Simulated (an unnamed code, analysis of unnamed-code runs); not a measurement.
# Charge state 0 of V_Cl in SrCl2 (Fm-3m), part 2 of 2

Wanted: the geometry of V_Cl at charge 0 in SrCl2 (Fm-3m), and the states that it brings. We take a cell of 48 host atoms with 1 Cl taken out.

unnamed code; plane-wave PAW DFT, PBE; relaxation and single points of a defect supercell.

So far: The starting structure; Geometry, PBE.

**3. Single point**

Level of this step: plane-wave PAW DFT, PBE; single point of a neutral defect supercell on the structure relaxed with PBE (unnamed code).

This run also reports how far each state near the gap is spread, and the spin density at the nuclei.

File q0_M1.point/input.yaml:

```yaml
crystal:
  checkpoint: "../q0_M1.relax_smeared.run"
  host: checkpoint
basis:
  ecutwfc: 420
  xc_grid: 2
hamiltonian:
  xc: pbe
kpoints:
  mp_grid: { grid: [1, 1, 1] }
magnetization:
  spin_polarized: true
  initial_magnetization: 1
  spin_locking: { lock_magnetization: hard }
scf:
  occupations: { method: fermi_dirac, width: 0.01 }
  max_iter: 60
output:
  forces: true
  eigenvalues: true
  charged_corrections:
    epsilon: 2.88
    static_epsilon: 8.52
    defect_position: [0.5, 0.5, 0.25]
  eigenstates: { localisation: true }
  populations: true
  efg: {}
  band_densities: [{ bands: [v1, v1] }, { bands: [c1, c1] }]
  write_density: true
  write_potential: true
  volumetric_format: npy
checkpoint:
  read: "../q0_M1.relax_smeared.run"
  write: "../q0_M1.point.run"
  compress: false
  write_wavefunctions: false
  write_every: 100000
```

Started as:

```
dft run input.yaml --threads 4 --pin off --max-ram 7536MiB --backend cpu --events-out ev --progress --plain --runs-dir out
```

Numbers of over 12 decimals in the logs are rounded to 6 here.

The log of the run:

```text
[...]
crystal.checkpoint: the structure is that of <dir>, a `relax` run, at its step 4: its result, under pbe at a charge of 0 e; 47 atoms read, 0 with a starting moment; crystal.structure_sha256 for this input is
Sr: output.efg is read without spin–orbit coupling, which moves field gradients at and beside such atoms by some per cent and up to a factor of two; PAW files take it under magnetization.noncollinear and magnetization.spin_orbit
[...]
Crystal: 47 atoms, lattice volume = 1394.925 Å³
Basis set: ecut = 420 eV, 27211 PW (Γ), exchange–correlation on 180×180×180 points (8 copies of the dense FFT grid, shifted against one another)
Bands: 236, of which v1, the nominal top of the filled ones, is band 189 counted from 1 (188 counted from 0)
Symmetry: 1 space group operations
[...]
k-points: 1
[...]
Starting moments: Σ|m| = 1 μB on 47 of 47 sites; this step starts from the density that it was given
[...]
SCF iter   1: F=—  HF=-90287.771280 eV  |F-HF|=—  |Δ(HF+E_count)|=         —  Δρ=9.36e-7 (↑9.36e-7 ↓9.20e-7)  dr2=8.40e-8  dr2_m=1.32e-10  M=1.000 μB ∫|m|=1.021 μB  β_m=0.30  ethr=7.06e-11  ⟨swp⟩=5.0  Hψ=1199  notcnv=0
[...]
SCF iter   2: F=-90287.771280 eV  HF=-90287.771280 eV  |F-HF|=8.95e-8  |Δ(HF+E_count)|=   4.69e-8  Δρ=7.03e-7 (↑7.03e-7 ↓6.85e-7)  dr2=5.13e-8  dr2_m=7.65e-11  M=1.000 μB ∫|m|=1.021 μB  ethr=2.23e-11  ⟨swp⟩=8.0  Hψ=2522  notcnv=0
SCF 1 converged in 2 iterations: F = -90287.771280 eV  dr2 = 5.13e-8
[...]
SCF converged after 2 iterations
Magnetization: 1.0000 μB (189.0000 up, 188.0000 down)
Absolute magnetization: 1.0203 μB (∫|ρ↑−ρ↓|, with the PAW one-centre terms)
[...]
Per-site moments (μB) at R_I (Å): [(0.00132739, 1.250541), (0.00132765, 1.252868), (0.00134334, 1.252154), [... 44 left out ...]
Free energy (F): -90287.771280 eV
[...]
Internal energy: -90287.771280 eV  (E = F + TS)
E sigma→0 (E₀):  -90287.771280 eV
Fermi energy:    7.129126 (↑ 7.506339, ↓ 5.063391) eV
[...]
--- Forces (eV/Å), atoms counted from 1 ---
  atom   1  Sr    -0.00549458     0.00104424    -0.00899320
  atom   2  Sr    -0.00507062    -0.00270064    -0.00293342
  [... 4 atoms left out ...]
  atom   7  Sr    -0.00027532     0.00265565    -0.00056819
  [... 2 atoms left out ...]
  atom  10  Sr    -0.00023124    -0.00325019     0.00466982
  atom  11  Sr     0.00424445     0.00489029    -0.00394839
  [... 4 atoms left out ...]
  atom  16  Sr    -0.00517848     0.00053620     0.00265405
  [... 20 atoms left out ...]
  atom  37  Cl     0.00120479    -0.00521197     0.00422027
  atom  38  Cl    -0.00057082     0.00608881    -0.00330042
  [... 2 atoms left out ...]
  atom  41  Cl     0.00124060     0.00090053    -0.00885506
  [... 1 atom left out ...]
  atom  43  Cl    -0.00624107    -0.00186358    -0.00079277
  [... 2 atoms left out ...]
  atom  46  Cl    -0.00040155     0.00118125     0.00049543
  atom  47  Cl     0.00297800     0.00260238     0.00311179
  max |Σ_I F_I| component: 3.13e-5 eV/Å
--- PAW observables at the nuclei: V_zz in 10²¹ V/m², potentials from the cell's mean, atoms counted from 1 ---
  [... 12 lines on atoms farther from the defect left out ...]
  atom   7  Sr V_zz =    +2.159415   η = 0.0118   by run symmetry: allowed
            electrostatic potential = -5504.762484 V   contact ρ = 401063.351754 e/Å³   contact ρ_s (e/Å³): all electrons +1.354964, valence +1.348620
  [... 4 lines on atoms farther from the defect left out ...]
  atom  10  Sr V_zz =    +2.145980   η = 0.0464   by run symmetry: allowed
[...]
atom  11  Sr V_zz =    +2.126398   η = 0.0283   by run symmetry: allowed
[...]
atom  16  Sr V_zz =    +2.165505   η = 0.0259   by run symmetry: allowed
[...]
atom  37  Cl V_zz =    +1.160668   η = 0.1438   by run symmetry: allowed
[...]
atom  38  Cl V_zz =    +1.141139   η = 0.1580   by run symmetry: allowed
[...]
atom  41  Cl V_zz =    +1.136914   η = 0.2013   by run symmetry: allowed
[...]
atom  43  Cl V_zz =    +1.159701   η = 0.1336   by run symmetry: allowed
[...]
atom  46  Cl V_zz =    +1.152402   η = 0.1801   by run symmetry: allowed
[...]
atom  47  Cl V_zz =    +1.155822   η = 0.1983   by run symmetry: allowed
[...]
--- Band table (eV) ---
[...]
--- Löwdin populations: 47 sites ---
  site symbol       q [e]    m [muB]
     0     Sr      8.3534     0.0034
     1     Sr      8.3534     0.0034
  [... 4 atoms left out ...]
     6     Sr      8.4471     0.1219
  [... 2 atoms left out ...]
     9     Sr      8.4440     0.1182
    10     Sr      8.4428     0.1167
  [... 4 atoms left out ...]
    15     Sr      8.4447     0.1191
  [... 20 atoms left out ...]
    36     Cl      7.7307     0.0090
    37     Cl      7.7307     0.0090
  [... 2 atoms left out ...]
    40     Cl      7.7309     0.0089
  [... 1 atom left out ...]
    42     Cl      7.7307     0.0090
  [... 2 atoms left out ...]
    45     Cl      7.7308     0.0089
    46     Cl      7.7308     0.0089
  spilling = 0.008741 (of n_electrons = 377.000000)
--- Band densities, each state counted as filled ---
  window                                       electrons  max residual (eV)  cut levels
  bands: [v1, v1]                    1.000000 + 1.000000             1.3e-4           0
  bands: [c1, c1]                    1.000000 + 1.000000             9.2e-5           1
```

Wall time 10 s (4 threads of Intel Xeon 6975P-C (Granite Rapids), shared host); peak memory 2.2 GiB.

From eigenstates.tsv, first k-point; energies on the run's zero. The participation number counts the atoms that a state is spread over, of 47; bands count from 0.

| spin | band | energy (eV) | occupation | participation | largest share on | share |
| --- | --- | --- | --- | --- | --- | --- |
| down | 182 | 2.458 | 1.00 | 12.6 | Cl20 | 0.12 |
| down | 183 | 2.460 | 1.00 | 18.4 | Cl28 | 0.08 |
| down | 184 | 2.461 | 1.00 | 18.4 | Cl29 | 0.08 |
| down | 185 | 2.677 | 1.00 | 30.9 | Cl39 | 0.04 |
| down | 186 | 2.678 | 1.00 | 30.4 | Cl35 | 0.04 |
| down | 187 | 2.678 | 1.00 | 30.8 | Cl44 | 0.04 |
| down | 188 | 7.438 | 0.00 | 19.2 | Sr7 | 0.09 |
| down | 189 | 8.229 | 0.00 | 41.9 | Sr7 | 0.04 |
| down | 190 | 8.229 | 0.00 | 41.9 | Sr7 | 0.04 |
| down | 191 | 8.230 | 0.00 | 41.5 | Sr6 | 0.04 |
| down | 192 | 8.363 | 0.00 | 34.7 | Sr7 | 0.06 |
| up | 183 | 2.457 | 1.00 | 18.3 | Cl28 | 0.08 |
| up | 184 | 2.458 | 1.00 | 18.2 | Cl29 | 0.09 |
| up | 185 | 2.675 | 1.00 | 30.9 | Cl39 | 0.04 |
| up | 186 | 2.675 | 1.00 | 30.3 | Cl35 | 0.04 |
| up | 187 | 2.675 | 1.00 | 30.8 | Cl44 | 0.04 |
| up | 188 | 6.820 | 1.00 | 11.2 | Sr7 | 0.14 |
| up | 189 | 8.195 | 0.00 | 44.9 | Sr7 | 0.04 |
| up | 190 | 8.218 | 0.00 | 41.4 | Sr7 | 0.04 |
| up | 191 | 8.218 | 0.00 | 41.5 | Sr7 | 0.04 |
| up | 192 | 8.221 | 0.00 | 40.7 | Sr11 | 0.04 |
| up | 193 | 8.806 | 0.00 | 25.1 | Sr7 | 0.08 |

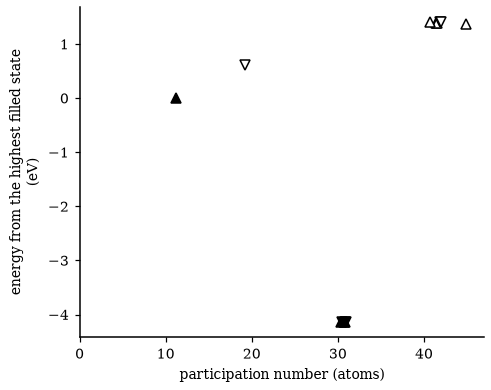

States next to the filling edge at the first k-point: energy against spread. Filled marks are occupied, open marks empty; triangles up and down are the spins.

Under PBE at the zone centre alone, the highest filled state is spin up, spread over 11 of 47 atoms, and the lowest empty one, 0.62 eV above it, is spin down, spread over 19 of 47 atoms.

Löwdin populations of the atoms near the centre, and their excess over far atoms of the same element, which can also hold differences between inequivalent host sites (the log counts sites from 0):

| atom | distance from the centre (Å) | electrons | excess |
| --- | --- | --- | --- |
| Sr7 | 3.06 | 8.447 | 0.094 |
| Sr16 | 3.06 | 8.445 | 0.091 |
| Sr10 | 3.07 | 8.444 | 0.091 |
| Sr11 | 3.07 | 8.443 | 0.089 |
| Cl47 | 3.43 | 7.731 | 0.000 |
| Cl41 | 3.44 | 7.731 | 0.000 |
| Cl46 | 3.44 | 7.731 | 0.000 |
| Cl38 | 3.45 | 7.731 | 0.000 |

The atoms' spheres hold 0.20 of the 1 μB, none over 0.03 μB.

Isotropic hyperfine couplings from the contact spin densities (Fermi contact term with core polarisation, no dipolar part), the largest:

| atom | isotope | distance from the centre (Å) | contact spin density (e/Å³) | A (MHz) |
| --- | --- | --- | --- | --- |
| Sr7 | 87Sr | 3.06 | 1.35 | -39.0 |
| Sr16 | 87Sr | 3.06 | 1.31 | -37.7 |
| Sr10 | 87Sr | 3.07 | 1.29 | -37.1 |
| Sr11 | 87Sr | 3.07 | 1.26 | -36.3 |
| Cl37 | 35Cl | 3.45 | 0.510 | 33.2 |
| Cl43 | 35Cl | 3.45 | 0.509 | 33.1 |
| Cl38 | 35Cl | 3.45 | 0.508 | 33.0 |
| Cl46 | 35Cl | 3.44 | 0.506 | 32.9 |
| Cl47 | 35Cl | 3.43 | 0.506 | 32.9 |
| Cl41 | 35Cl | 3.44 | 0.503 | 32.7 |

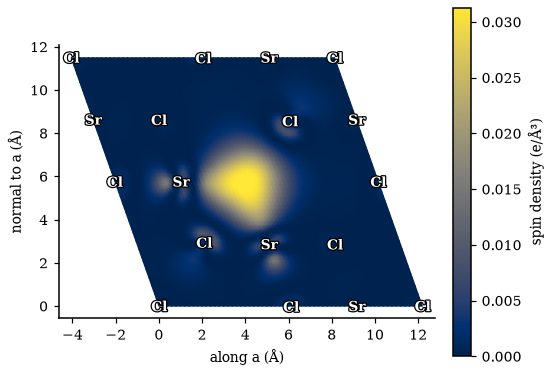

Spin density in the ac plane at fractional y = 0.500, through the centre, with atoms of Sr and Cl within 0.45 Å of it.

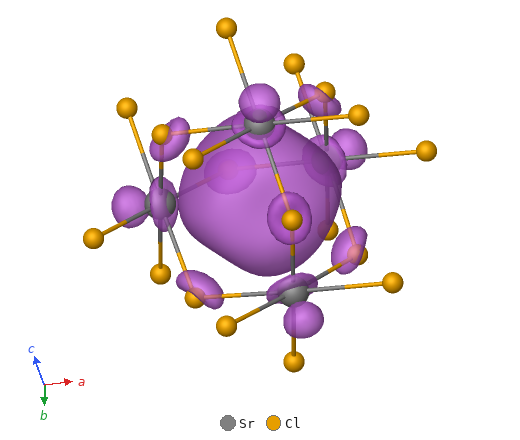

Surface of spin density = 0.0038 e/Å³, which holds about 70 % of the integral of its size. Atoms within 5.5 Å of the centre are drawn.

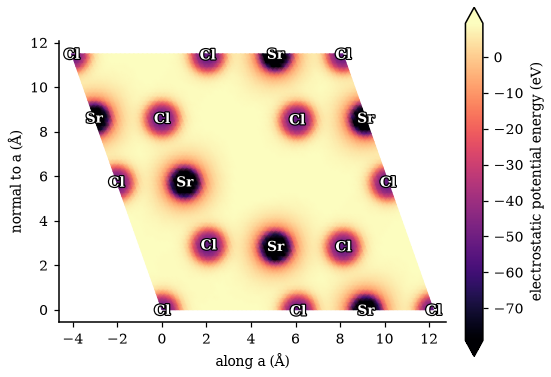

Electrostatic potential energy in the ac plane at fractional y = 0.500, through the centre, with atoms of Sr and Cl within 0.45 Å of it. With pseudopotentials it is smooth inside the atoms' cores, unlike the true potential.

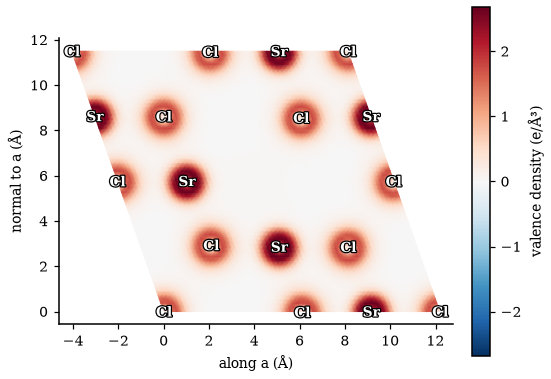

Valence density in the ac plane at fractional y = 0.500, through the centre, with atoms of Sr and Cl within 0.45 Å of it. It is the smooth field of the valence electrons, not physical close to the nuclei.

From the caveats of place-levels on the PBE run of this state at the zone centre alone, each cut to its opening words:

- charge 0 (1 μB): its only k-point is the zone centre, where a defect's energies can be off by tenths of an eV or more
- charge 0 (1 μB): flagged: stability check not made

**4. Outcome**

```json
{"charge": "0", "total moment": "1.00 μB, locked in the input", "energy gained in the first finished relaxation of this state as set up": "0.21 eV, from the randomly displaced start", "largest displacement from the ideal sites": "0.09 Å", "atoms nearest to the centre": "Sr 3.06, Sr 3.06, Sr 3.07, Sr 3.07, Cl 3.43, Cl 3.44, Cl 3.44, Cl 3.45, Cl 3.45, Cl 3.45 Å", "highest filled state at the first k-point": "spin up, spread over 11 of 47 atoms", "lowest empty state at the first k-point": "0.62 eV above it, spin down, spread over 19 of 47 atoms", "largest contact hyperfine coupling": "-39 MHz (87Sr, Sr7)"}
```

At charge 0 the cell relaxes by 0.21 eV from its start (a figure that depends in part on that start) in its first finished relaxation; after the last one (PBE) atoms stand up to 0.09 Å from the ideal sites; at the first k-point the highest filled state is spread over 11 of 47 atoms and the lowest empty one lies 0.62 eV above it. place-levels (PBE) holds charge 0 at 1 μB, and puts (+1/0) at 4.47 eV above the valence top, with a gap of 5.24 eV. The energy fell by 0.208 eV from the randomly displaced start; against the sites as typed, Cl47 ends farthest off, by 0.09 Å, once the mean shift is taken out. Keep in mind: sampling at the zone centre alone can move energies of charged and open-shell states by tenths of an eV or more in cells of this size; PBE makes the gap too small and tends to spread out bound carriers.

[Logs are printed without paths, hosts, clocks, repeated set-up lines and the standing remarks that a program may print on its own settings, such as how far it seeks lower states.]

[Hosts, paths, dates, database ids (printed as entryN), source tags and the programs' standing remarks are cut or masked in the printed files.]

[A defect's name tells the site on which it was built; relaxed atoms can leave that site.]

[For some hosts the program warned that the k-mesh of the response run may be too coarse for force constants and the static dielectric constant; such warnings are not shown here.]
